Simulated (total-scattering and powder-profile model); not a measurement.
# LiVO₃: how vibrations blur the distances

LiVO₃ in the monoclinic space group C2, with a = 5.259 Å, b = 8.388 Å, c = 5.366 Å and β = 114.2° (computed by DFT). G(r) was computed for X-rays from the same positions with three strengths of thermal motion, and cut at Q = 20 Å⁻¹.

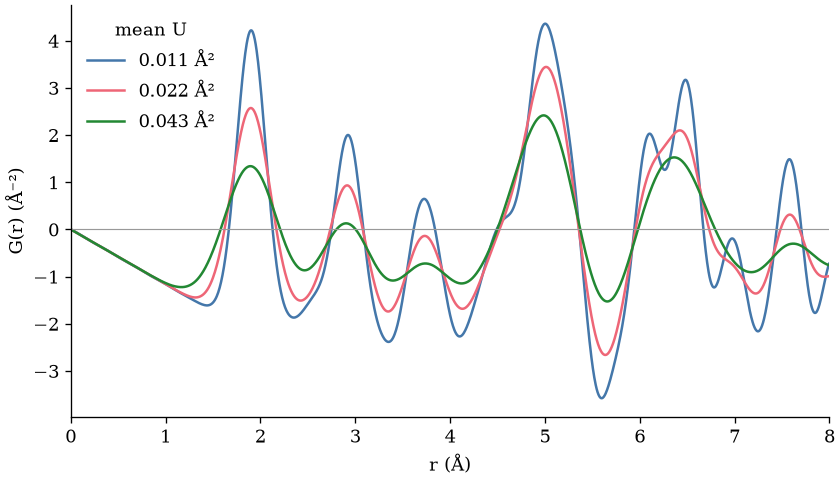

The highest peak shown, at 5.00 Å, sinks from 4.4 to 2.4 Å⁻² as the mean square displacement of the atoms (along one direction) goes from 0.011 to 0.043 Å². A pair's distance spreads by the displacements of both atoms, so its peak has the variance Uᵢ + Uⱼ; the number of pairs, and with it the area, stays. In this model the atoms move independently. Real neighbours move partly together, which keeps the first peaks sharper. The run says nothing on whether this crystal structure is the stable one.
